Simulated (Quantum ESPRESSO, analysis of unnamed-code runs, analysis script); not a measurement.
# Al2O3 (R-3c):O_i, transition levels from a 80-atom cell (Quantum ESPRESSO)

At which Fermi levels does O_i in Al2O3 (R-3c) change its charge? Model: a cell of 80 host atoms with 1 O put in.

Program: Quantum ESPRESSO 7.5. Level of theory: Quantum ESPRESSO plane-wave DFT, PBEsol, GBRV 1.5 PBEsol potentials. Results are calculated unless marked as measured.

**1. The starting structure**

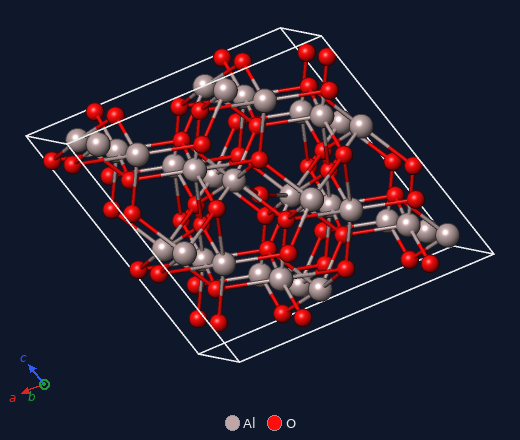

Start, viewed slightly off an axis; aluminium light grey, oxygen red. Bonds to atoms that aren't drawn are left out. Some periodic images of atoms are drawn too.

The cell holds 81 atoms: 32 Al and 49 O. Its edges and angles: a = 10.292 Å, b = 10.292 Å, c = 10.292 Å, α = 55.4°, β = 55.4°, γ = 55.4°. It derives from Al2O3 (space group R-3c). Nearest the centre at fractional (0.275, 0.255, 0.230): O81 at 0.00 Å, Al1 at 1.86 Å, O8 at 1.86 Å, O6 at 1.86 Å, O10 at 1.86 Å, Al4 at 2.02 Å, O5 at 2.13 Å, O7 at 2.13 Å.

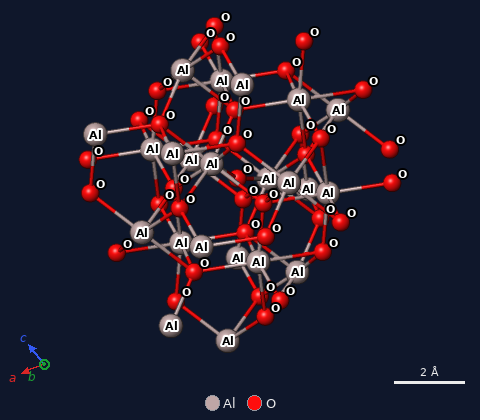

The atoms within 5 Å of the centre.

Coordinates:

```xyz
81
Lattice="4.7800 2.7597 8.6863 -4.7800 2.7597 8.6863 0.0000 -5.5194 8.6863" Properties=species:S:1:pos:R:3 pbc="T T T"
Al    0.0000    0.0000    8.4418
Al    0.0000    0.0000   11.1023
Al    0.0000    0.0000    1.9271
Al    0.0000    0.0000    4.5876
O     0.9281   -1.3799    5.4289
O     1.6590    0.1138    7.6005
O    -1.6590   -0.1138    5.4289
O     0.7310    1.4937    5.4289
O    -0.7310   -1.4937    7.6005
O    -0.9281    1.3799    7.6005
Al    0.0000   -2.7597   12.7850
Al    0.0000   -2.7597   15.4455
Al    0.0000   -2.7597    6.2703
Al    0.0000   -2.7597    8.9307
O     0.9281   -4.1396    9.7721
O     1.6590   -2.6459   11.9436
O    -1.6590   -2.8735    9.7721
O     0.7310   -1.2661    9.7721
O    -0.7310   -4.2534   11.9436
O    -0.9281   -1.3799   11.9436
Al   -2.3900    1.3799   12.7850
Al   -2.3900    1.3799   15.4455
Al   -2.3900    1.3799    6.2703
Al   -2.3900    1.3799    8.9307
O    -1.4619    0.0000    9.7721
O    -0.7310    1.4937   11.9436
O    -4.0490    1.2661    9.7721
O    -1.6590    2.8735    9.7721
O    -3.1210   -0.1138   11.9436
O    -3.3181    2.7597   11.9436
Al   -2.3900   -1.3799   17.1281
Al   -2.3900   -1.3799   19.7886
Al   -2.3900   -1.3799   10.6134
Al   -2.3900   -1.3799   13.2739
O    -1.4619   -2.7597   14.1152
O    -0.7310   -1.2661   16.2868
O    -4.0490   -1.4937   14.1152
O    -1.6590    0.1138   14.1152
O    -3.1210   -2.8735   16.2868
O    -3.3181    0.0000   16.2868
Al    2.3900    1.3799   12.7850
Al    2.3900    1.3799   15.4455
Al    2.3900    1.3799    6.2703
Al    2.3900    1.3799    8.9307
O     3.3181    0.0000    9.7721
O     4.0490    1.4937   11.9436
O     0.7310    1.2661    9.7721
O     3.1210    2.8735    9.7721
O     1.6590   -0.1138   11.9436
O     1.4619    2.7597   11.9436
Al    2.3900   -1.3799   17.1281
Al    2.3900   -1.3799   19.7886
Al    2.3900   -1.3799   10.6134
Al    2.3900   -1.3799   13.2739
O     3.3181   -2.7597   14.1152
O     4.0490   -1.2661   16.2868
O     0.7310   -1.4937   14.1152
O     3.1210    0.1138   14.1152
O     1.6590   -2.8735   16.2868
O     1.4619    0.0000   16.2868
Al    0.0000    2.7597   17.1281
Al    0.0000    2.7597   19.7886
Al    0.0000    2.7597   10.6134
Al    0.0000    2.7597   13.2739
O     0.9281    1.3799   14.1152
O     1.6590    2.8735   16.2868
O    -1.6590    2.6459   14.1152
O     0.7310    4.2534   14.1152
O    -0.7310    1.2661   16.2868
O    -0.9281    4.1396   16.2868
Al    0.0000    0.0000   21.4713
Al    0.0000    0.0000   24.1317
Al    0.0000    0.0000   14.9565
Al    0.0000    0.0000   17.6170
O     0.9281   -1.3799   18.4584
O     1.6590    0.1138   20.6299
O    -1.6590   -0.1138   18.4584
O     0.7310    1.4937   18.4584
O    -0.7310   -1.4937   20.6299
O    -0.9281    1.3799   20.6299
O     0.0954    0.1946    6.5974
```

Screening for the image-charge correction: ε∞ = (3.30, 3.30, 3.26) along x, y and z, ε0 = (9.71, 9.71, 11.85) along x, y and z, from a response run on this crystal (DFPT, PBEsol, ph.x of Quantum ESPRESSO) at that run's own cell.

The cell's shortest repeat is 9.6 Å.

**2. Quantum ESPRESSO: the charge states**

Each charge needs its own total energy at its own relaxed structure. These runs start from structures relaxed at a lower cutoff in the same cell. A uniform background keeps charged cells neutral.

Method: Quantum ESPRESSO plane-wave DFT, PBEsol, GBRV 1.5 PBEsol potentials. One state in full; the table below says how the others differ.

The input, pw.in:

```
&CONTROL
  calculation = 'relax'
  prefix = 'pwscf'
  outdir = './tmp'
  pseudo_dir = './pseudo'
  tprnfor = .true.
  disk_io = 'low'
  nstep = 70
  forc_conv_thr = 0.00097
  etot_conv_thr = 0.0001
/
&SYSTEM
  ibrav = 0
  nat = 81
  ntyp = 2
  ecutwfc = 40
  ecutrho = 324
  nbnd = 200
  occupations = 'smearing'
  smearing = 'fd'
  degauss = 0.00073499
  tot_charge = -2
  nosym = .true.
/
&ELECTRONS
  conv_thr = 8d-08
  electron_maxstep = 100
  mixing_beta = 0.5
/
&IONS
  ion_dynamics = 'bfgs'
/
ATOMIC_SPECIES
Al    26.9815 al_pbesol_v1.uspp.F.UPF
O     15.9990 o_pbesol_v1.2.uspp.F.UPF
CELL_PARAMETERS angstrom
   4.7799813494    2.7597235716    8.6862846280
  -4.7799813494    2.7597235716    8.6862846280
   0.0000000000   -5.5194471434    8.6862846280
ATOMIC_POSITIONS angstrom
Al     0.0536537622    0.1022132922    8.1837253144
Al    -0.0104135666    0.0007761101   11.0239778626
[... 1 atom line left out ...]
Al     0.0490996708    0.0851062115    4.7643245345
O      0.9534929101   -1.4330116541    5.4397913851
O      1.8572730182   -0.0777943080    7.8322468009
O     -1.7260565460   -0.1203809202    5.4474916590
O      1.3320548467    1.4700102136    4.4962878171
O     -0.7441429118   -1.4771625283    7.5850748080
O     -1.1669944151    1.4736739792    7.8095399266
[... 1 atom line left out ...]
Al    -0.0748454760   -2.8395137564   15.5533675271
[... 10 atom lines left out ...]
Al    -2.4484896919    1.3716795285    6.3625916078
[... 19 atom lines left out ...]
Al     2.2597905113    1.3609002213    6.1220178709
[... 37 atom lines left out ...]
O      0.4204078416    0.9373917332    6.3929431795
K_POINTS crystal
1
0.25 0.25 0.25 1.0
```

The input, pp_potential.in:

```
&INPUTPP
  prefix = 'pwscf'
  outdir = './tmp'
  filplot = 'potential.dat'
  plot_num = 11
/
&PLOT
  nfile = 1
  filepp(1) = 'potential.dat'
  iflag = 3
  output_format = 6
  fileout = 'potential.cube'
/
```

Run with:

```bash
OMP_NUM_THREADS=1 mpirun -n 4 pw.x -in pw.in > pw.out
OMP_NUM_THREADS=1 mpirun -n 4 pp.x -in pp_potential.in > pp_potential.out
```

Log:

```text
[shortened: banners, details of potentials and solvers, and blank lines are left out]
     one sub-group per band group will be used
     scalapack distributed-memory algorithm (size of sub-group:  2*  2 procs)
     bravais-lattice index     =            0
     lattice parameter (alat)  =      19.4482  a.u.
     unit-cell volume          =    4639.5269 (a.u.)^3
     number of atoms/cell      =           81
     number of atomic types    =            2
     number of electrons       =       392.00
     number of Kohn-Sham states=          200
     kinetic-energy cutoff     =      40.0000  Ry
     charge density cutoff     =     324.0000  Ry
     scf convergence threshold =      8.0E-08
     mixing beta               =       0.5000
     number of iterations used =            8  plain     mixing
     energy convergence thresh.=      1.0E-04
     force convergence thresh. =      9.7E-04
     Exchange-correlation= SLA  PW   PSX  PSC
                           (   1   4  10   8   0   0   0)
     nstep                     =           70
     crystal axes: (cart. coord. in units of alat)
               a(1) = (   0.464457   0.268155   0.844022 )
               a(2) = (  -0.464457   0.268155   0.844022 )
               a(3) = (   0.000000  -0.536309   0.844022 )
     PseudoPot. # 1 for Al read from file:
     al_pbesol_v1.uspp.F.UPF
     Pseudo is Ultrasoft + core correction, Zval =  3.0
[...]
PseudoPot. # 2 for O  read from file:
     o_pbesol_v1.2.uspp.F.UPF
     Pseudo is Ultrasoft + core correction, Zval =  6.0
[...]
atomic species   valence    mass     pseudopotential
[...]
k = 0.0000 0.0000 0.2962 ( 19818 PWs)   bands (ev):
   -11.5354 -11.0135 -10.5869 -10.5761 -10.5182 -10.4844 -10.4581 -10.3878
[...]
the Fermi energy is     9.4782 ev
!    total energy              =   -1801.55125738 Ry
     estimated scf accuracy    <       0.00000005 Ry
[...]
convergence has been achieved in  10 iterations
     Forces acting on atoms (cartesian axes, Ry/au):
     atom    1 type  1   force =     0.00021163    0.00024231   -0.00053219
[...]
Total force =     0.012043     Total SCF correction =     0.000101
[...]
number of scf cycles    =   1
     number of bfgs steps    =   0
     energy             new  =   -1801.5512573820 Ry
     new trust radius        =       0.0028455846 bohr
[...]
ATOMIC_POSITIONS (angstrom)
Al               0.0537657512        0.1023415173        8.1834436921
[...]
Self-consistent Calculation
[...]
k = 0.0000 0.0000 0.2962 ( 19818 PWs)   bands (ev):
   -11.5345 -11.0124 -10.5852 -10.5757 -10.5164 -10.4830 -10.4560 -10.3860
[...]
the Fermi energy is     9.4743 ev
!    total energy              =   -1801.55143328 Ry
[...]
convergence has been achieved in   6 iterations
     Forces acting on atoms (cartesian axes, Ry/au):
     atom    1 type  1   force =     0.00045432    0.00014246   -0.00060281
[...]
Total force =     0.004081     Total SCF correction =     0.000023
[...]
bfgs converged in   3 scf cycles and   2 bfgs steps
[...]
End of BFGS Geometry Optimization
     Final energy             =   -1801.5514332787 Ry
[...]
ATOMIC_POSITIONS (angstrom)
Al               0.0541197593        0.1024867560        8.1828313591
[...]
JOB DONE.
```

Wall time 3.3 min (4 MPI ranks of Arm Neoverse V1, shared host); peak memory 2.4 GiB; 13 min of CPU time.

The runs, on 4 MPI ranks of Arm Neoverse V1, shared host:

```csv
charge,moment held (μB),k-points,occupations,outcome,force calls,largest force component (eV/Å),time
−2,no spin,"one point at (¼, ¼, ¼)",0.01 eV wide,converged,3,0.024,3.3 min
0,no spin,"one point at (¼, ¼, ¼)",fixed,converged,4,0.015,4.3 min
−1,1,"one point at (¼, ¼, ¼)",fixed,converged,5,0.020,11 min
+1,1,"one point at (¼, ¼, ¼)",fixed,converged,4,0.012,9.1 min
```

**3. Corrections and levels**

A charged cell interacts with its periodic copies and the background. The energy of a point charge, screened by the host's static dielectric constant, removes the leading part. The potential at far atoms (Gaussian weight of 0.7 Å), less the host's and less the model's, gives a shift, which enters times the charge.

The host is the defect-free supercell at the same k-points; band edges come from the unit cell, dense mesh. Chemical potentials: Al (fcc) and O (O2 molecule), in the same program.

Quantum ESPRESSO, by state, in eV:

```csv
charge,moment (μB),"energy over the host, electrons at the valence top",point-charge term,shift at far sites,its spread,correction
−2,0,-427.176,0.908,0.227,0.217,0.454
0,0,-432.920,0.000,0.115,0.055,0.000
−1,1,-429.603,0.227,0.163,0.077,0.064
+1,1,-433.565,0.227,0.066,0.088,0.293
```

Potentials at atomic sites for charge −2, some of the atoms:

```csv
atom,"distance from the model charge, at the starting site (Å)",potential less the host's (eV),point-charge model (eV)
Al1,1.589,0.351,0.977
O5,2.174,0.113,0.400
Al23,2.813,0.074,0.119
O35,3.134,0.323,0.046
Al44,3.468,0.107,0.001
Al11,3.646,0.063,-0.024
O30,3.833,0.312,-0.032
O39,4.269,0.476,-0.110
O65,4.437,0.044,-0.121
Al32,4.595,0.348,-0.125
Al63,4.780,0.111,-0.138
Al51,4.911,-0.052,-0.139
Al54,5.037,0.077,-0.145
O75,5.139,-0.001,-0.174
O77,5.305,0.609,-0.178
O15,5.461,0.458,-0.145
```

Levels between the charges obtained, the lowest state of each, in eV from the valence top:

```csv
level,corrected,uncorrected
(+1/0),0.352,0.645
(0/−1),3.381,3.317
(−1/−2),2.817,2.427
```

Limit set by the element alone; other compounds of these elements are not counted. Chemical potentials from the elements' reference states: Al 0.00 eV, O -5.17 eV. Formation energy by charge state (Al-rich; gap 5.99 eV):

```csv
charge,at valence top (eV),at conduction bottom (eV),correction included (eV)
+1,8.35,14.33,0.29
0,8.70,8.70,0.00
−1,12.08,6.09,0.06
−2,14.90,2.92,0.45
```

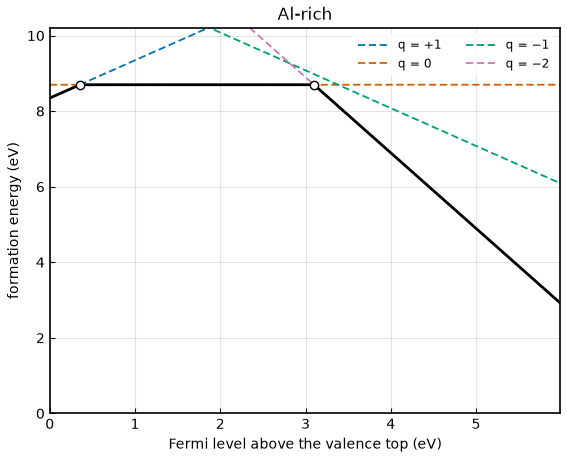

Formation energy against Fermi level; the thick line follows the lowest charge state and circles mark the transition levels.

Limit set by the element alone; other compounds of these elements are not counted. Chemical potentials from the elements' reference states: O 0.00 eV, Al -7.75 eV. Formation energies (O-rich), with the Fermi level at the valence top and at the conduction bottom (gap 5.99 eV):

```csv
charge,at valence top (eV),at conduction bottom (eV),correction included (eV)
+1,3.18,9.17,0.29
0,3.53,3.53,0.00
−1,6.91,0.92,0.06
−2,9.73,-2.25,0.45
```

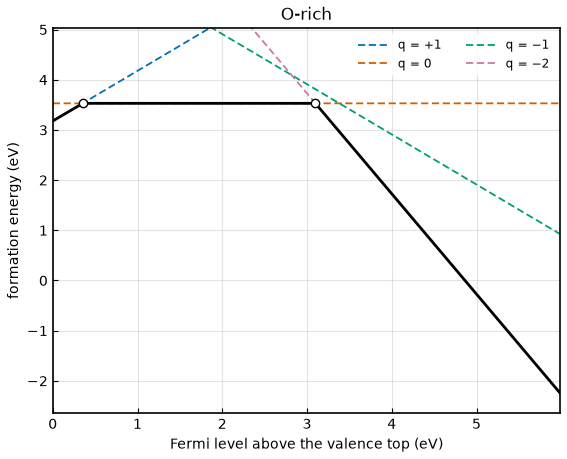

Formation energy against Fermi level; the thick line follows the lowest charge state and circles mark the transition levels.

**4. What came out**

* gap of the host: 5.99 eV
* level (plus 1/0): 0.35 eV above the valence top
* level (0/minus 2): 3.10 eV above the valence top
* formation energy at charge plus 1, Fermi level at the valence top, the exchanged atoms from their elements: 3.18 eV
* formation energy at charge 0, Fermi level at the valence top, the exchanged atoms from their elements: 3.53 eV
* formation energy at charge minus 1, Fermi level at the valence top, the exchanged atoms from their elements: 6.91 eV
* formation energy at charge minus 2, Fermi level at the valence top, the exchanged atoms from their elements: 9.73 eV

With Quantum ESPRESSO, O_i has (+1/0) at 0.35 and (0/−2) at 3.10 eV above the valence top, in a gap of 5.99 eV (charges −2 to +1 were run). The largest correction, 0.454 eV at charge −2, is 0.908 eV from the point charge and -0.455 eV from the shift. The step into charge −1 lies higher than the step out of it, so by these energies that charge is never the lowest (negative-U order). The largest move off an ideal site is 1.0 Å at charge −1 and 1.2 Å at +1; each charge was relaxed from one start, so a lower structure may have been missed. The added atom ends up to 1.1 Å from its starting site, where the model charge stands; other sites weren't tried, so a charge may sit in a place that isn't its lowest. The potential shift scatters over the far sites; times the charge that is up to 0.43 eV, a measure of how far the corrections hold. Under O-rich conditions the lowest formation energy of the charges run is negative for Fermi levels from 4.87 to 5.99 eV. The elemental reference is the O2 molecule, taken at 0 K, with no correction of the binding and no zero-point energy. What this leaves open: one k-point off the zone centre stands for the whole zone; PBEsol makes the gap too small and tends to spread out bound carriers.

[Logs are printed without paths, hosts, clocks, repeated set-up lines and the standing remarks that a program may print on its own settings, such as how far it seeks lower states.]

[Hosts, paths, dates, database ids (printed as entryN), source tags and the programs' standing remarks are cut or masked in the printed files.]

[Where a table of states has a column of steps, it counts the stored structures, which are thinned; the runs took as many ionic steps or more.]

[For some hosts the program warned that the k-mesh of the response run may be too coarse for force constants and the static dielectric constant; such warnings are not shown here.]
